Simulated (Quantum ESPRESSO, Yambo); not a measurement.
# Quasiparticle gap of LiTaO3 (R3c) in Yambo, part 3 of 3

Wanted: ground state, empty states, screening and self-energy for LiTaO3 (R3c).

Quantum ESPRESSO 7.5 and Yambo 5.3.0; LDA and many-body steps on it, plane waves. Known limits of the many-body steps: not at the basis limit; no spin-orbit coupling.

So far. Step 3 (Bands along the symmetry lines): The gap is 3.798 eV, +0.002 eV from the run before at this level. Step 4 (Empty states on the mesh, 4×4×4 mesh, 189 bands): On this mesh the gap is 3.817 eV.

## (5) Conversion and set-up

This step: Yambo 5.3.0; conversion and set-up on LDA, plane waves, norm-conserving pseudopotentials.

The states are converted to the many-body program's format and the q mesh is built.

Started as:

```console
$ (cd o/x.save; p2y > p2y.log; mv SAVE ../..); yambo > setup.log
```

Output:

```text
 Yambo, version 5.3.0

 [02] CORE Variables Setup
 =========================

  [02.01] Unit cells
  ==================

  Cell kind             :  Unknown
  Atoms in the cell     :  Li  Ta  O
  number of Li atoms    :  2
  number of Ta atoms    :  2
  number of O  atoms    :   6

  List of atomic masses
  Mass of Li    :  6.940000
  Mass of Ta    :  180.9500
  Mass of O     :  15.99900

  List of atomic coordinates    : [cc]
  Li1       :  0.12442E-16  0.13452E-15   7.3137      order 1
  Li2       : -0.25789E-15 -0.17763E-15   20.337      order 2
  Ta1       :  0.11009E-18 -0.11270E-18  0.23441E-01  order 3
  Ta2       :  0.46891E-16 -0.12549E-15   13.046      order 4
  O1       :  -1.19033  -2.72694  10.50005  order 5
  O2       :   2.95676   0.33261  10.50005  order 6
  O3       :  -1.76643   2.39433  10.50005  order 7
  O4       :  -3.10339  -0.41727  14.84107  order 8
  O5       :   1.19033   2.89625  14.84107  order 9
  O6       :   1.91306  -2.47898  14.84107  order 10

  Alat factors          :  8.682032  8.682032  8.682032 [a.u.]
  Direct lattice volume :  713.2447 [a.u.]
  Direct lattice vectors:  A[ 1 ]  A[ 2 ]  A[ 3 ]
   A[ 1 ]:  0.560908  0.323841  1.000000  [iru]
   4.869824  2.811594  8.682032  [cc]
   A[ 2 ]: -0.560908  0.323841  1.000000  [iru]
  -4.869824  2.811594  8.682032  [cc]
   A[ 3 ]:  0.000000 -0.647681  1.000000  [iru]
   0.000000 -5.623189  8.682032  [cc]

  Recip. lattice volume :  0.347777 [a.u.]
  Recip. lattice vectors:  B[ 1 ]  B[ 2 ]  B[ 3 ]
   B[ 1 ]:  0.891411  0.514656  0.333333  [iku]
   0.645114  0.372457  0.241233  [cc]
   B[ 2 ]: -0.891411  0.514656  0.333333  [iku]
  -0.645114  0.372457  0.241233  [cc]
   B[ 3 ]:  0.26000E-17  -1.0293      0.33333      [iku]
   0.18816E-17 -0.74491      0.24123      [cc]

  [02.02] Symmetries
  ==================

  Inversion symmetry    : yes
  Spatial inversion     : no
  Inversion index       :   4
  K-space Time-reversal : yes
  Magnetic symmetries   : no
  Time-reversal derived K-space symmetries:   4   6
  Group table correct   : yes
  Symmetries units      :  [cc]

   [S 1]:   1.0000      0.14489E-16  0.29059E-16 -0.99603E-18   1.0000      0.68494E-17  0.44203E-17 -0.30033E-16   1.0000
   [S 2]: -0.50000      0.86603      0.29059E-16 -0.86603     -0.50000      0.68494E-17  0.38604E-16  0.49736E-16   1.0000
   [S 3]: -0.50000     -0.86603      0.29059E-16  0.86603     -0.50000      0.68494E-17 -0.38604E-16  0.67406E-16   1.0000
   [S*4]:  -1.0000     -0.14489E-16 -0.29059E-16  0.99603E-18  -1.0000     -0.68494E-17 -0.44203E-17  0.30033E-16  -1.0000
   [S*5]:  0.50000     -0.86603     -0.29059E-16  0.86603      0.50000     -0.68494E-17 -0.38604E-16 -0.49736E-16  -1.0000
   [S*6]:  0.50000      0.86603     -0.29059E-16 -0.86603      0.50000     -0.68494E-17  0.38604E-16 -0.67406E-16  -1.0000

  [02.03] Reciprocal space
  ========================

  nG shells         :   4049
[...]
K [12]         [rlu]:  0.250000 -0.500000 -0.250000
[...]
K [13]         [rlu]: -0.500000 -0.500000 -0.500000
         WF components:   7356
  K [14]         [rlu]: -0.25000     -0.11067E-16  0.50000
         WF components:   7365

  [02.05] Energies & Occupations
  ==============================

  [X] === General ===
  [X] Electronic Temperature                        :  0.000000  0.000000 [eV K]
  [X] Bosonic    Temperature                        :  0.000000  0.000000 [eV K]
  [X] Finite Temperature mode                       : no
  [X] El. density                                   :  0.64338E+24 [cm-3]
  [X] Fermi Level                                   :  7.176938 [eV]

  [X] === Gaps and Widths ===
  [X] Conduction Band Min                           :  3.816912 [eV]
  [X] Valence Band Max                              :  0.000000 [eV]
  [X] Filled Bands                                  :   34
  [X] Empty Bands                                   :   35  189
  [X] Direct Gap                                    :  3.816912 [eV]
  [X] Direct Gap localized at k                     :  1
  [X] Indirect Gap                                  :  3.816912 [eV]
  [X] Indirect Gap between kpts                     :  1  1
  [X] Last valence band width                       :  0.296142 [eV]
  [X] 1st conduction band width                     :  1.376699 [eV]

  E @ K [ 1]:  [eV]
  -66.82710 -66.82254 -41.43875 -41.43551 -33.49479 -33.49479 -33.45924 -33.38299
[...]
occ @ K [ 1]
[...]
E @ K [ 2]:  [eV]
[...]
occ @ K [ 2]
[...]
E @ K [ 3]:  [eV]
[...]
occ @ K [ 3]
[...]
E @ K [ 8]:  [eV]
[...]
occ @ K [ 8]
[...]
E @ K [ 9]:  [eV]
[...]
occ @ K [ 9]
[...]
E @ K [10]:  [eV]
[...]
occ @ K [10]
[...]
E @ K [11]:  [eV]
[...]
occ @ K [11]
[...]
E @ K [12]:  [eV]
[...]
occ @ K [12]
[...]
E @ K [13]:  [eV]
[...]
occ @ K [13]
[...]
E @ K [14]:  [eV]
[...]
occ @ K [14]
[...]
0.000000  0.000000  0.000000  0.000000  0.000000  0.000000  0.000000  0.000000
   0.000000  0.000000  0.000000  0.000000  0.000000  0.000000  0.000000  0.000000

 [03] Transferred momenta grid and indexing
 ==========================================

 IBZ Q-points                                      :  14
 BZ  Q-points                                      :   64

 K/Q-points units:
 rlu = crystal or reduced units; cc = cartesian coordinates; iku = interal k-units

 Q [ 1]         [rlu]:  0.000000  0.000000  0.000000
 Q [ 2]         [rlu]: -0.10058E-16 -0.10058E-16  0.25000
 Q [ 3]         [rlu]:  0.20117E-16  0.20117E-16 -0.50000
[...]
Q [ 8]         [rlu]:  0.250000  0.250000  0.250000
 Q [ 9]         [rlu]:  0.250000  0.250000  0.500000
 Q [10]         [rlu]:  0.250000  0.250000 -0.250000
 Q [11]         [rlu]:  0.250000  0.500000  0.500000
 Q [12]         [rlu]:  0.250000  0.500000  0.750000
 Q [13]         [rlu]: -0.500000 -0.500000 -0.500000
 Q [14]         [rlu]: -0.25000     -0.87154E-16 -0.50000

  [03.01] X indexes
  =================

   [03.01.01] Sigma indexes
   ========================

 [06] Game Over & Game summary
```

## (6) Screening and self-energy, 4×4×4 mesh, 189 bands, screening to 122.5 eV

Now the one-shot GW correction: screening in the RPA, then the self-energy of the levels asked for.

This step: G0W0 on LDA, plane waves, norm-conserving pseudopotentials.

File gw1.in:

```
HF_and_locXC
gw0
dyson
ppa
em1d
rim_cut
RandQpts= 1000000
RandGvec= 1 RL
EXXRLvcs= 72 Ry
VXCRLvcs= 288 Ry
Chimod= "HARTREE"
% BndsRnXp
 1 | 189 |
%
NGsBlkXp= 9 Ry
% LongDrXp
 1 | 1 | 1 |
%
% GbndRnge
 1 | 189 |
%
DysSolver= "n"
ExtendOut
PPAPntXp= 27.21138 eV
% QPkrange
 1 | 1 | 33 | 36 |
%
```

Started as:

```console
$ OMP_NUM_THREADS=2 mpirun -n 2 yambo -F gw1.in -J gw1 -C gw1 > gw1.log
```

Output:

```text
 Yambo, version 5.3.0

 [02] CORE Variables Setup
 =========================

  [... cell, symmetries and grids as in the set-up ...]

  [02.05] Energies & Occupations
  ==============================

  [X] === General ===
  [X] Electronic Temperature                        :  0.000000  0.000000 [eV K]
  [X] Bosonic    Temperature                        :  0.000000  0.000000 [eV K]
  [X] Finite Temperature mode                       : no
  [X] El. density                                   :  0.64338E+24 [cm-3]
  [X] Fermi Level                                   :  7.176938 [eV]

  [X] === Gaps and Widths ===
  [X] Conduction Band Min                           :  3.816912 [eV]
  [X] Valence Band Max                              :  0.000000 [eV]
  [X] Filled Bands                                  :   34
  [X] Empty Bands                                   :   35  189
  [X] Direct Gap                                    :  3.816912 [eV]
  [X] Direct Gap localized at k                     :  1
  [X] Indirect Gap                                  :  3.816912 [eV]
  [X] Indirect Gap between kpts                     :  1  1
  [X] Last valence band width                       :  0.296142 [eV]
  [X] 1st conduction band width                     :  1.376699 [eV]

 [03] Transferred momenta grid and indexing
 ==========================================

 IBZ Q-points                                      :  14
 BZ  Q-points                                      :   64

 K/Q-points units:
 rlu = crystal or reduced units; cc = cartesian coordinates; iku = interal k-units

 Q [ 1]         [rlu]:  0.000000  0.000000  0.000000
 Q [ 2]         [rlu]: -0.10058E-16 -0.10058E-16  0.25000
 Q [ 3]         [rlu]:  0.20117E-16  0.20117E-16 -0.50000
 Q [ 4]         [rlu]: -0.11537E-16  0.25000      0.25000
 Q [ 5]         [rlu]: -0.45062E-16  0.25000      0.50000
 Q [ 6]         [rlu]: -0.72909E-17  0.25000     -0.25000
 Q [ 7]         [rlu]:  0.78586E-16 -0.50000     -0.50000
 Q [ 8]         [rlu]:  0.250000  0.250000  0.250000
 Q [ 9]         [rlu]:  0.250000  0.250000  0.500000
 Q [10]         [rlu]:  0.250000  0.250000 -0.250000
 Q [11]         [rlu]:  0.250000  0.500000  0.500000
 Q [12]         [rlu]:  0.250000  0.500000  0.750000
 Q [13]         [rlu]: -0.500000 -0.500000 -0.500000
 Q [14]         [rlu]: -0.25000     -0.87154E-16 -0.50000

 [04] Coloumb potential Random Integration (RIM)
 ===============================================

  [04.01] RIM initialization
  ==========================

  * Diagonal components only detected *

  8 x (sBL volume)        :  0.043472 [a.u.]
  sBZ random points       :  1000000
  Points outside the sBZ  :   7995818
  RL volume               :  0.347777 [a.u.]
  Integrated volume       :  0.347959 [a.u.]

  [04.02] RIM integrals
  =====================

  Gamma point sphere radius             :  0.063780 [a.u.]
  Points outside the sphere             :   799681
  [Int_sBZ(q=0) 1/q^2]*(Vol_sBZ)^(-1/3) =:  7.760257
                                 should be <:  7.795600

  Summary of Coulomb integrals for non-metallic bands |Q|[au] RIM/Bare

  Q [1] 0.100000E-4 0.995466 * Q [8] 0.180925 1.043472
  Q [2] 0.195750 1.071665 * Q [4] 0.221877 1.064810
  Q [9] 0.304753 1.024384 * Q [6] 0.322557 1.028826
  Q [11] 0.354413 1.017501 * Q [13] 0.361850 1.013168
  Q [14] 0.369834 1.020521 * Q [5] 0.369834 1.020189
  Q [10] 0.377308 1.020795 * Q [3] 0.391500 1.018362
  Q [7] 0.443754 1.013739 * Q [12] 0.484746 1.010154

 [05] Dipoles
 ============

  [05.01] Setup: observables and procedures
  =========================================

  [WARNING] [x,Vnl] slows the Dipoles computation. To neglect it rename the ns.kb_pp file

 [06] Dynamic Dielectric Matrix (PPA)
 ====================================

 [WR./gw1//ndb.pp]---------------------------------------------------------------
  Brillouin Zone Q/K grids (IBZ/BZ)                :   14   64   14   64
  RL vectors                                       :   8917 [WF]
  Coulomb cutoff potential                         : none
  Electronic Temperature                           :  0.000000 [K]
  Bosonic    Temperature                           :  0.000000 [K]
  PPA    diel. fun.  energies                      : Slater exchange(X)+Perdew & Wang(C)
  wavefunctions                                    : Slater exchange(X)+Perdew & Wang(C)
  Global Gauge                                     : length
  X matrix size                                    :   333
  X band range                                     :    1  189
  X e/h energy range                               : -1.000000 -1.000000 [eV]
  X Time ordering                                  : R
  X Hxc Kernel                                     : HARTREE
  X Drude frequency                                :  0.000000  0.000000
  X poles                                          :  100.0000 [o/o]
  RL vectors in the sum                            :   8917
  [r,Vnl] included                                 : yes
  Field direction                                  :  0.577350E-5  0.577350E-5  0.577350E-5
  BZ energy Double Grid                            : no
  BZ energy DbGd points                            : 0
  BZ Q point size factor                           : -1.000000
  X Optical Averaged directions                    : none

 [07] Local Exchange-Correlation + Non-Local Fock
 ================================================

 [VXC] Plane waves :   58865
 [EXS] Plane waves :   7337

 QP @ state[ 1 ] K range:  1  1
 QP @ state[ 1 ] b range:   33   36

 [xc] Functional : Slater exchange(X)+Perdew & Wang(C)
 [xc] LIBXC used to calculate xc functional
  PP Number of Atomic Species                      :  3
  NLCC RL compoments                               :   58865
  PP Number of Atomic Species                      :  3
  NLCC RL compoments                               :   58865

 [xc] E_xc :  -37.42643 [Ha]
      E_xc :  -74.85286 [Ry]

  Local XC kind (lXC) : Slater exchange(X)+Perdew & Wang(C)
  Non-Local XC kind (nlXC) : Hartree-Fock

  Corrections @ K [1] :  [eV]
 <33|nlXC|33> = -24.88301  0.42863E-17 <33|lXC|33> = -19.69424 -0.37763E-15
 <34|nlXC|34> = -24.88301 -0.25519E-17 <34|lXC|34> = -19.69425  0.000000
 <35|nlXC|35> = -10.00409  0.32012E-18 <35|lXC|35> = -15.96357  0.000000
 <36|nlXC|36> = -10.00408  0.68374E-18 <36|lXC|36> = -15.96357  0.37763E-15

 [08] Dyson equation: Newton solver
 ==================================

  [08.01] G0W0 (W PPA)
  ====================

  [  GW  ] Bands range     :    1  189
  [GW/PPA] G damping       :  0.100000 [eV]

  QP @ state[ 1 ] K range:  1  1
  QP @ state[ 1 ] b range:   33   36

   Sc/G bands                                       :    1  189
   Sc/G damping                                     :  0.100000 ev
   Sc bands terminator                              : no
   Sx RL components                                 :   7337

   QP @ state[ 1 ] K range                          :  1  1
   QP @ state[ 1 ] b range                          :   33   36
   GF energies kind                                 : Slater exchange(X)+Perdew & Wang(C)
   GF WF`s kind                                     : Slater exchange(X)+Perdew & Wang(C)
   Xs energies kind                                 : Slater exchange(X)+Perdew & Wang(C)
   Xs WF`s kind                                     : Slater exchange(X)+Perdew & Wang(C)

 [11] Game Over & Game summary
```

This step gave:

| Item | Value |
| --- | --- |
| G0W0 gap on the points computed | 5.758 eV |
| starting gap on the mesh | 3.817 eV |
| k of the valence top | 0, 0, 0 |
| k of the conduction bottom | 0, 0, 0 |
| least direct G0W0 gap on the computed points | 5.758 eV |
| Z at the valence top | 0.7800 |
| Z at the conduction bottom | 0.8259 |

The gap on the mesh goes from 3.82 eV to 5.76 eV, a correction of +1.94 eV. The start differs from the 3.80 eV found before because the two sample other k points.

Limits: finite bands, cutoff and mesh; no spin-orbit coupling. v1 is the top filled band, c1 the lowest empty one. The levels before and after the correction (eV, zero at the valence-band top of each column):

|  | conduction bottom | valence top |
| --- | --- | --- |
| Kohn-Sham | 3.82 | 0.00 |
| G0W0 | 5.76 | 0.00 |

|  | level | energy (eV) |
| --- | --- | --- |
| Kohn-Sham | Γ v2-v1 | 0.000 |
| Kohn-Sham | Γ c1-c2 | 3.817 |
| G0W0 | Γ v2-v1 | 0.000 |
| G0W0 | Γ c1-c2 | 5.758 |

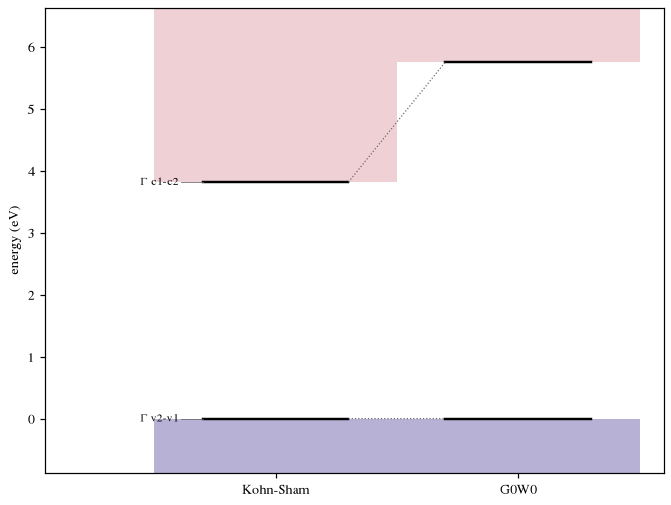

Levels before and after the correction. Shaded: valence and conduction bands.

## (7) Where the time went

Times are wall times on the hardware named with each run, good to a factor of about two.

| step | time | memory (GiB) |
| --- | --- | --- |
| ground state | 2.2 min | 0.68 |
| bands along the symmetry lines | 34 s | 0.45 |
| empty states on the mesh | 58 s | 0.8 |

## (8) Results

| Property | Result |
| --- | --- |
| LDA gap | 3.80 eV, indirect (only 21 meV under the direct gap) |
| G0W0 gap on the mesh | 5.76 eV |
| G0W0 gap over the zone (rigid shift) | 5.74 eV |
| GW settings | 4×4×4 mesh, 189 bands, screening to 122.5 eV, Godby-Needs plasmon pole |
| known limits | not at the basis limit; no spin-orbit coupling |

In words: G0W0 moves the gap on the mesh from 3.82 eV to 5.76 eV (+1.94 eV), with Z of 0.78 and 0.83 at the edges. The mesh misses the band edges by 0.02 eV in all; a rigid shift gives 5.74 eV for the zone. Only 1 of the mesh's irreducible points was corrected, so a valley elsewhere could overtake. The dearest step here is «screening and self-energy». Bands and cutoff are finite, so the gap is not at the basis limit. The miss can reach some tenths of an eV and take either sign; the mesh is an error of its own. In the G0W0 run levels were corrected at 1 k point alone, so a gap called «on the mesh» is the least over those, and an edge elsewhere would be missed. The many-body steps are scalar-relativistic: spin-orbit coupling is not in them.

[Paths, hosts, dates, memory and timing lines, banners, echoed tables and standing remarks are left out of the program output.]

[Logs are printed without paths, hosts, clocks, repeated set-up lines and the standing remarks that a program may print on its own settings, such as how far it seeks lower states.]

[Runs of the session that timed out or met a known fault of the program may be left out.]

[Hosts, paths, dates, database ids (printed as entryN), source tags and the programs' standing remarks are cut or masked in the printed files.]
